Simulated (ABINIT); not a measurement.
# Beyond one shot: CaS (Oldhamite)

Aim: iterate the self-energy on CaS (Oldhamite) and follow the gap from cycle to cycle.

Calculated with ABINIT 10.8.3; LDA and many-body steps on it, plane waves.

The database entry behind the starting cell differs from later determinations by our own check (0.1 to 0.3 % short, probably kX units), so it need not match the best structure at ambient conditions.

## 1. The starting structure

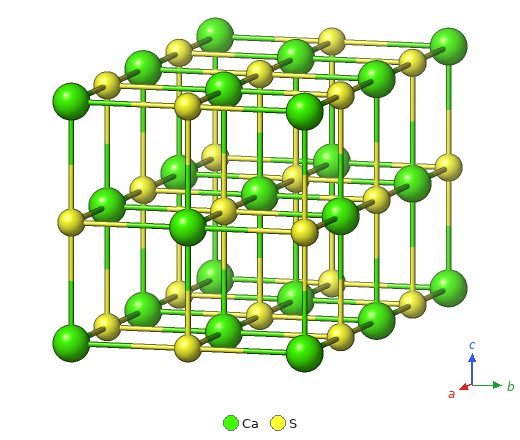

The cell as given, slightly off an axis (calcium green, sulfur yellow). 2×1×1 cells are drawn. This picture shows the conventional cell, with its axes. Some periodic images of atoms are drawn too.

The cell and positions come from the Crystallography Open Database and are kept as given unless a step says otherwise.

## 2. Empty states on the mesh, 4×4×4 mesh, 54 bands

This step: ABINIT 10.8.3; DFT, LDA, plane waves, norm-conserving pseudopotentials.

The sums over transitions need many empty states on a uniform mesh; this step solves for them.

Contents of run.abi:

```
acell 3*1.0 Angstrom
rprim 
  -0.000000000000 2.843000000000 2.843000000000
  2.843000000000 -0.000000000000 2.843000000000
  2.843000000000 2.843000000000 -0.000000000000
ntypat 2
znucl 20 16
natom 2
typat 1 2
xred 
  0.000000000000 0.000000000000 0.000000000000
  0.500000000000 0.500000000000 0.500000000000
pp_dirpath "pseudos"
pseudos "Ca.upf, S.upf"
ecut 30
ngkpt 4 4 4
nshiftk 1
shiftk 0 0 0
kptopt 1
chksymbreak 0
iscf -2
irdden 1
istwfk *1
nband 54
nbdbuf 4
tolwfr 1e-09
nstep 60
prtvol 0
indata_prefix "in"
outdata_prefix "out"
tmpdata_prefix "tmp"
```

The run is started by

```sh
OMP_NUM_THREADS=1 mpirun -n 4 abinit run.abi > log
```

Numbers of over 12 decimals in the logs are rounded to 6 here.

The log of the run:

```text
.Version 10.8.3 of ABINIT. v10.8.2 released Aug 2026.

 Symmetries : space group Fm -3 m (#225); Bravais cF (face-center cubic)
[... echo of the input left out ...]
== DATASET  1 ==================================================================
-   mpi_nproc: 4, omp_nthreads: 1 (-1 if OMP is not activated)

--- !DatasetInfo
iteration_state: {dtset: 1, }
dimensions: {natom: 2, nkpt: 8, mband: 54, nsppol: 1, nspinor: 1, nspden: 1, mpw: 2468, }
cutoff_energies: {ecut:  30.0, pawecutdg:  -1.0, }
[...]
1.19877    1.19877    1.19877    1.52722    1.61540    1.61540    1.61540    1.63055
   1.63055    1.64242    1.64242    1.64242    1.66891    1.66891    1.66891    1.71485
   1.75040    1.75040    1.75040    1.79010    1.79010    1.79187
 prteigrs : prtvol=0 or 1, do not print more k-points.

== END DATASET(S) ==============================================================
================================================================================

 -outvars: echo values of variables after computation  --------
            nband          54
             nkpt           8
          spgroup         225
 [... the other variables as echoed above ...]

 Calculation completed.
```

Wall time 8 s (4 MPI ranks of Arm Neoverse V1, shared host); peak memory 0.26 GiB.

Numbers from this step:

```
gap                                                           : 2.141 eV
k of the valence top                                          : 0, 0, 0
k of the conduction bottom                                    : 0.5, 0.5, 0
least direct gap                                              : 2.965 eV
k points computed                                             : 8
lowest point of the top converged band, above the valence top : 43.63 eV
```

On this mesh the gap is 2.141 eV.

The density comes from a self-consistent run that is not shown.

## 3. Screening, 4×4×4 mesh, 50 bands, screening to 106.1 eV

The RPA dielectric matrix is built and inverted for each q.

This step: RPA screening on LDA, plane waves, norm-conserving pseudopotentials.

run.abi: that of step 2 with these lines changed.

```diff
@@ -20,10 +20,11 @@
 chksymbreak 0
-iscf -2
-irdden 1
 istwfk *1
-nband 54
-nbdbuf 4
-tolwfr 1e-09
-nstep 60
-prtvol 0
+occopt 1
+irdwfk 1
+optdriver 3
+nband 50
+ecuteps 3.9
+inclvkb 2
+awtr 1
+symchi 1
 indata_prefix "in"
```

The log of the run:

```text
.Version 10.8.3 of ABINIT. v10.8.2 released Aug 2026.

 Symmetries : space group Fm -3 m (#225); Bravais cF (face-center cubic)
[... echo of the input left out ...]
== DATASET  1 ==================================================================
-   mpi_nproc: 4, omp_nthreads: 1 (-1 if OMP is not activated)

--- !DatasetInfo
iteration_state: {dtset: 1, }
dimensions: {natom: 2, nkpt: 8, mband: 50, nsppol: 1, nspinor: 1, nspden: 1, mpw: 2468, }
cutoff_energies: {ecut:  30.0, pawecutdg:  -1.0, }
electrons: {nelect:   1.60000000E+01, charge:   0.00000000E+00, occopt:   1.00000000E+00, tsmear:   1.00000000E-02, }

 SCREENING: Calculation of the susceptibility and dielectric matrices

 Based on a program developped by R.W. Godby, V. Olevano, G. Onida, and L. Reining.
 Incorporated in ABINIT by V. Olevano, G.-M. Rignanese, and M. Torrent.
.Using double precision arithmetic ; gwpc =  8

[... cell and pseudopotentials left out ...]
--------------------------------------------------------------------------------

 ==== K-mesh for the wavefunctions ====
 Number of points in the irreducible wedge :     8
[... list of points left out ...]
 Together with 48 symmetry operations and time-reversal symmetry
 yields    64 points in the full Brillouin Zone.

 ==== Q-mesh for the screening function ====
 Number of points in the irreducible wedge :     8
[... list of points left out ...]
 Together with 48 symmetry operations and time-reversal symmetry
 yields    64 points in the full Brillouin Zone.

 setmesh: FFT mesh size selected  =    25x   25x   25
          total number of points  =        15625

 vcoul_init : cutoff-mode = AUXILIARY_FUNCTION
 q-points for optical limit:   1
     1)      0.000010    0.000020    0.000030

- screening: taking advantage of time-reversal symmetry
- Maximum band index for partially occupied states nbvw = 8
- Remaining bands to be divided among processors   nbcw = 42
- Number of bands treated by each node ~10

 Number of electrons calculated from density =   16.0000; Expected =   16.0000
 average of density, n =  0.051590
 r_s =    1.6664
 omega_plasma =   21.9097 [eV]

 calculating chi0 at frequencies [eV] :
  1    0.000000E+00    0.000000E+00
  2    0.000000E+00    2.190973E+01

--------------------------------------------------------------------------------
  q-point number  1        q = ( 0.000000, 0.000000, 0.000000) [r.l.u.]
--------------------------------------------------------------------------------
[... chi0 elements left out ...]
 For q-point:  0.000010 0.000020 0.000030
  dielectric constant =   5.4367
  dielectric constant without local fields =   6.3400

  Average fulfillment of the sum rule on Im[epsilon] for q-point    1 :     57.97  [%]
[... wings left out ...]
  q-point number  2        q = ( 0.250000, 0.000000, 0.000000) [r.l.u.]
--------------------------------------------------------------------------------
[... chi0 elements left out ...]
  Average fulfillment of the sum rule on Im[epsilon] for q-point    2 :     71.66  [%]

 [... 6 further q-points ...]
```

It took 6.1 s on 4 MPI ranks; peak memory 0.46 GiB; 24 s of CPU time.

Numbers from this step:

```
ε∞ with local fields, on this mesh, along the program's q direction : 5.437
the same without local fields                                       : 6.34
plasma frequency                                                    : 21.91 eV
plane waves in the screening matrix                                 : 113
```

Local fields lower ε∞ by 14 %. On a Γ-centred mesh this coarse the value itself is usually too large, while a short band sum pulls it down.

## 4. G0W0

The self-energy is evaluated for the states that the input lists, and the levels follow from it, in one-shot runs by the linearised quasiparticle equation.

This step: G0W0 on LDA, plane waves, norm-conserving pseudopotentials.

run.abi: that of step 3 with these lines changed.

```diff
@@ -23,8 +23,17 @@
 irdwfk 1
-optdriver 3
+optdriver 4
 nband 50
+gwcalctyp 0
+ecutsigx 30
+symsigma 1
+nkptgw 2
+kptgw 
+  0.0000000000 0.0000000000 0.0000000000
+  0.5000000000 0.5000000000 0.0000000000
+bdgw 
+  6 12
+  7 10
 ecuteps 3.9
-inclvkb 2
-awtr 1
-symchi 1
+irdscr 1
+ppmodel 1
 indata_prefix "in"
```

The log of the run:

```text
.Version 10.8.3 of ABINIT. v10.8.2 released Aug 2026.

 Symmetries : space group Fm -3 m (#225); Bravais cF (face-center cubic)
[... echo of the input left out ...]
== DATASET  1 ==================================================================
-   mpi_nproc: 4, omp_nthreads: 1 (-1 if OMP is not activated)

--- !DatasetInfo
iteration_state: {dtset: 1, }
dimensions: {natom: 2, nkpt: 8, mband: 50, nsppol: 1, nspinor: 1, nspden: 1, mpw: 2468, }
cutoff_energies: {ecut:  30.0, pawecutdg:  -1.0, }
electrons: {nelect:   1.60000000E+01, charge:   0.00000000E+00, occopt:   1.00000000E+00, tsmear:   1.00000000E-02, }

 SIGMA: Calculation of the GW corrections

 Based on a program developped by R.W. Godby, V. Olevano, G. Onida, and L. Reining.
 Incorporated in ABINIT by V. Olevano, G.-M. Rignanese, and M. Torrent.
.Using double precision arithmetic ; gwpc =  8

[... cell and pseudopotentials left out ...]
--------------------------------------------------------------------------------

 ==== K-mesh for the wavefunctions ====
 Number of points in the irreducible wedge :     8
[... list of points left out ...]
 Together with 48 symmetry operations and time-reversal symmetry
 yields    64 points in the full Brillouin Zone.

 ==== Q-mesh for screening function ====
 Number of points in the irreducible wedge :     8
[... list of points left out ...]
 Together with 48 symmetry operations and time-reversal symmetry
 yields    64 points in the full Brillouin Zone.

 vcoul_init : cutoff-mode = AUXILIARY_FUNCTION
 q-points for optical limit:   1
     1)      0.000010    0.000020    0.000030
 setmesh: FFT mesh size selected  =    40x   40x   40
          total number of points  =        64000

 Number of electrons calculated from density =   16.0000; Expected =   16.0000
 average of density, n =  0.051590
 r_s =    1.6664
 omega_plasma =   21.9097 [eV]

 === KS Band Gaps ===
  >>>> For spin  1
   Minimum direct gap =   2.9650 [eV], located at k-point      :   0.5000  0.5000  0.0000
   Fundamental gap    =   2.1409 [eV], Top of valence bands at :   0.0000  0.0000  0.0000
                                       Bottom of conduction at :   0.5000  0.5000  0.0000
 SIGMA fundamental parameters:
 PLASMON POLE MODEL  1
 number of plane-waves for SigmaX                 2421
 number of plane-waves for SigmaC and W            113
 number of plane-waves for wavefunctions          2421
 number of bands                                    50
 number of independent spin polarizations            1
 number of spinorial components                      1
 number of k-points in IBZ                           8
 number of q-points in IBZ                           8
 number of symmetry operations                      48
 number of k-points in BZ                           64
 number of q-points in BZ                           64
 number of frequencies for dSigma/dE                 9
 frequency step for dSigma/dE [eV]                0.25
 number of omega for Sigma on real axis              0
 max omega for Sigma on real axis  [eV]           0.00
 zcut for avoiding poles [eV]                     0.10

 EPSILON^-1 parameters (SCR file):
 dimension of the eps^-1 matrix on file            113
 dimension of the eps^-1 matrix used               113
 number of plane-waves for wavefunctions          2421
 number of bands                                    50
 number of q-points in IBZ                           8
 number of frequencies                               2
 number of real frequencies                          1
 number of imag frequencies                          1

 matrix elements of self-energy operator (all in [eV])

 Perturbative Calculation

--- !SelfEnergy_ee
iteration_state: {dtset: 1, }
kpoint     : [   0.000,    0.000,    0.000, ]
spin       : 1
KS_gap     :    3.902
QP_gap     :    5.452
Delta_QP_KS:    1.550
data: !SigmaeeData |
     Band     E0 <VxcDFT>   SigX SigC(E0)      Z dSigC/dE  Sig(E)    E-E0       E
        6   4.004 -13.024 -16.098   2.150   0.784  -0.276 -13.748  -0.725   3.279
        7   4.004 -13.024 -16.098   2.150   0.784  -0.276 -13.748  -0.725   3.279
        8   4.004 -13.024 -16.098   2.150   0.784  -0.276 -13.748  -0.725   3.279
        9   7.906  -9.868  -5.092  -3.765   0.816  -0.226  -9.043   0.825   8.731
       10   7.968 -12.379  -6.169  -4.041   0.809  -0.236 -10.623   1.756   9.724
       11   7.968 -12.379  -6.169  -4.041   0.809  -0.236 -10.623   1.756   9.724
       12   7.968 -12.380  -6.169  -4.041   0.809  -0.236 -10.623   1.756   9.724

--- !SelfEnergy_ee
iteration_state: {dtset: 1, }
kpoint     : [   0.500,    0.500,    0.000, ]
spin       : 1
KS_gap     :    2.965
QP_gap     :    5.033
Delta_QP_KS:    2.068
data: !SigmaeeData |
     Band     E0 <VxcDFT>   SigX SigC(E0)      Z dSigC/dE  Sig(E)    E-E0       E
        7   3.180 -12.597 -15.985   2.358   0.781  -0.280 -13.401  -0.804   2.376
        8   3.180 -12.597 -15.985   2.358   0.781  -0.280 -13.401  -0.804   2.376
        9   6.144 -10.499  -5.428  -3.526   0.818  -0.222  -9.235   1.264   7.409
       10   9.468 -15.088  -8.111  -4.144   0.804  -0.243 -12.810   2.279  11.747

== END DATASET(S) ==============================================================
================================================================================

 -outvars: echo values of variables after computation  --------
           etotal      0.0000000000E+00
            nband          50
             nkpt           8
          spgroup         225
 [... the other variables as echoed above ...]

 Calculation completed.
```

It took 3.6 s on 4 MPI ranks; peak memory 0.46 GiB; 14 s of CPU time.

This step gave:

```
G0W0 gap on the points computed              : 4.13 eV
starting gap on the mesh                     : 2.141 eV
k of the valence top                         : 0, 0, 0
k of the conduction bottom                   : 0.5, 0.5, 0
Z at the valence top                         : 0.784
Z at the conduction bottom                   : 0.818
least direct G0W0 gap on the computed points : 5.033 eV
```

The gap on the mesh goes from 2.14 eV to 4.13 eV, a correction of +1.99 eV.

## 5. evGW0, cycle 1

This step: evGW0 on LDA, plane waves, norm-conserving pseudopotentials.

run.abi: that of step 4 with these lines changed.

```diff
@@ -25,12 +25,24 @@
 nband 50
-gwcalctyp 0
+gwcalctyp 10
 ecutsigx 30
 symsigma 1
-nkptgw 2
+nkptgw 8
 kptgw 
   0.0000000000 0.0000000000 0.0000000000
+  0.2500000000 0.0000000000 0.0000000000
+  0.5000000000 0.0000000000 0.0000000000
+  0.2500000000 0.2500000000 0.0000000000
+  0.5000000000 0.2500000000 0.0000000000
+  -0.2500000000 0.2500000000 0.0000000000
   0.5000000000 0.5000000000 0.0000000000
+  -0.2500000000 0.5000000000 0.2500000000
 bdgw 
-  6 12
-  7 10
+  1 14
+  1 14
+  1 14
+  1 14
+  1 14
+  1 14
+  1 14
+  1 14
 ecuteps 3.9
```

The log of the run:

```text
.Version 10.8.3 of ABINIT. v10.8.2 released Aug 2026.

 Symmetries : space group Fm -3 m (#225); Bravais cF (face-center cubic)
[... echo of the input left out ...]
== DATASET  1 ==================================================================
-   mpi_nproc: 4, omp_nthreads: 1 (-1 if OMP is not activated)

--- !DatasetInfo
iteration_state: {dtset: 1, }
dimensions: {natom: 2, nkpt: 8, mband: 50, nsppol: 1, nspinor: 1, nspden: 1, mpw: 2468, }
cutoff_energies: {ecut:  30.0, pawecutdg:  -1.0, }
electrons: {nelect:   1.60000000E+01, charge:   0.00000000E+00, occopt:   1.00000000E+00, tsmear:   1.00000000E-02, }

 SIGMA: Calculation of the GW corrections

 Based on a program developped by R.W. Godby, V. Olevano, G. Onida, and L. Reining.
 Incorporated in ABINIT by V. Olevano, G.-M. Rignanese, and M. Torrent.
.Using double precision arithmetic ; gwpc =  8

[... cell and pseudopotentials left out ...]
--------------------------------------------------------------------------------

 ==== K-mesh for the wavefunctions ====
 Number of points in the irreducible wedge :     8
[... list of points left out ...]
 Together with 48 symmetry operations and time-reversal symmetry
 yields    64 points in the full Brillouin Zone.

 ==== Q-mesh for screening function ====
 Number of points in the irreducible wedge :     8
[... list of points left out ...]
 Together with 48 symmetry operations and time-reversal symmetry
 yields    64 points in the full Brillouin Zone.

 vcoul_init : cutoff-mode = AUXILIARY_FUNCTION
 q-points for optical limit:   1
     1)      0.000010    0.000020    0.000030
 setmesh: FFT mesh size selected  =    40x   40x   40
          total number of points  =        64000

 Number of electrons calculated from density =   16.0000; Expected =   16.0000
[...]
QP_gap     :    5.033
Delta_QP_KS:    2.068
data: !SigmaeeData |
     Band     E_DFT   <VxcDFT>   E(N-1)  <Hhartree>   SigX  SigC[E(N-1)]    Z     dSigC/dE  Sig[E(N)]  DeltaE  E(N)_pert E(N)_diago
[...]
--- !SelfEnergy_ee
iteration_state: {dtset: 1, }
kpoint     : [  -0.250,    0.500,    0.250, ]
spin       : 1
KS_gap     :    6.250
QP_gap     :    8.637
Delta_QP_KS:    2.387
data: !SigmaeeData |
     Band     E_DFT   <VxcDFT>   E(N-1)  <Hhartree>   SigX  SigC[E(N-1)]    Z     dSigC/dE  Sig[E(N)]  DeltaE  E(N)_pert E(N)_diago
[...]
13    10.643   -15.971    10.643    26.615    -7.724    -4.919     0.789    -0.268   -13.346     2.625    13.268    13.972
       14    13.169   -14.466    13.169    27.634    -7.296    -4.823     0.782    -0.279   -12.631     1.835    15.003    15.515

 New Fermi energy :        1.978701E-01 Ha ,    5.384319E+00 eV
 New Exchange energy :    -6.878034E+00 Ha ,   -1.871608E+02 eV

 === QP Band Gaps ===
  >>>> For spin  1
   Minimum direct gap =   5.5385 [eV], located at k-point      :   0.5000  0.5000  0.0000
   Fundamental gap    =   4.6098 [eV], Top of valence bands at :   0.0000  0.0000  0.0000
                                       Bottom of conduction at :   0.5000  0.5000  0.0000

 writing QP data on file : out_QPS

 Convergence of QP corrections
 >>>>> For spin  1 <<<<<
.  kptgw no:  1; Maximum DeltaE = (   4.501   0.221) for band index:  1
.  kptgw no:  2; Maximum DeltaE = (   5.301   0.218) for band index:  1
.  kptgw no:  3; Maximum DeltaE = (   5.227   0.200) for band index:  1
[...]
.  kptgw no:  7; Maximum DeltaE = (   4.353   0.123) for band index:  1
.  kptgw no:  8; Maximum DeltaE = (   4.150   0.134) for band index:  1

== END DATASET(S) ==============================================================
================================================================================

 -outvars: echo values of variables after computation  --------
           etotal      0.0000000000E+00
            nband          50
             nkpt           8
          spgroup         225
 [... the other variables as echoed above ...]

 Calculation completed.
```

Run time: 27 s. Hardware: 4 MPI ranks; peak memory 0.96 GiB; 1.8 min of CPU time.

This step gave:

```yaml
quasiparticle_gap_on_the_mesh: 4.610 eV
gap_of_the_density_functional_on_the_mesh: 2.141 eV
k_of_the_valence_top: 0, 0, 0
k_of_the_conduction_bottom: 0.5, 0.5, 0
z_at_the_valence_top: 0.784
z_at_the_conduction_bottom: 0.818
least_direct_quasiparticle_gap_on_the_computed_points: 5.538 eV
```

Against G0W0 in ABINIT (4×4×4 mesh, 50 bands, screening to 106.1 eV, Godby-Needs plasmon pole), the gap moves by +0.480 eV. This first cycle still uses the starting levels; it takes the full correction, at all points of the mesh, and its linearised value is 4.130 eV.

## 6. evGW0, cycle 2

The corrected levels of the last cycle go back in.

run.abi: that of step 5 with these lines changed.

```diff
@@ -50,2 +50,3 @@
 ppmodel 1
+irdqps 1
 indata_prefix "in"
```

The log of the run:

```text
.Version 10.8.3 of ABINIT. v10.8.2 released Aug 2026.

 Symmetries : space group Fm -3 m (#225); Bravais cF (face-center cubic)
[... echo of the input left out ...]
== DATASET  1 ==================================================================
-   mpi_nproc: 4, omp_nthreads: 1 (-1 if OMP is not activated)

--- !DatasetInfo
iteration_state: {dtset: 1, }
dimensions: {natom: 2, nkpt: 8, mband: 50, nsppol: 1, nspinor: 1, nspden: 1, mpw: 2468, }
cutoff_energies: {ecut:  30.0, pawecutdg:  -1.0, }
[...]
.  kptgw no:  3; Maximum DeltaE = (  -4.592  -0.203) for band index:  1
[...]
.  kptgw no:  7; Maximum DeltaE = (  -4.645  -0.131) for band index:  1
.  kptgw no:  8; Maximum DeltaE = (  -3.699  -0.650) for band index:  1

== END DATASET(S) ==============================================================
================================================================================

 -outvars: echo values of variables after computation  --------
           etotal      0.0000000000E+00
            nband          50
             nkpt           8
          spgroup         225
 [... the other variables as echoed above ...]

 Calculation completed.
```

Run time: 27 s. Hardware: 4 MPI ranks; peak memory 0.96 GiB.

This step gave:

| Property | Result |
| --- | --- |
| quasiparticle gap on the mesh | 4.414 eV |
| gap of the density functional on the mesh | 2.141 eV |
| k of the valence top | 0, 0, 0 |
| k of the conduction bottom | 0.5, 0.5, 0 |
| least direct quasiparticle gap on the computed points | 5.33 eV |

Against the cycle before, the gap moves by −0.196 eV.

[end of part 1 of 3]

[Paths, hosts, dates, memory and timing lines, banners, echoed tables and standing remarks are left out of the program output.]

[Logs are printed without paths, hosts, clocks, repeated set-up lines and the standing remarks that a program may print on its own settings, such as how far it seeks lower states.]

[Runs of the session that timed out or met a known fault of the program may be left out.]

[Hosts, paths, dates, database ids (printed as entryN), source tags and the programs' standing remarks are cut or masked in the printed files.]

[G0W0 gaps are taken among the corrected bands and points alone; a level outside them can change the order at an edge.]

[Where the unnamed code stands beside ABINIT at settings called matched, ABINIT's density can come from a denser mesh and the files from another edition; pairs whose starting gaps differed by over 0.03 eV were left out, so agreement reads better than it is.]
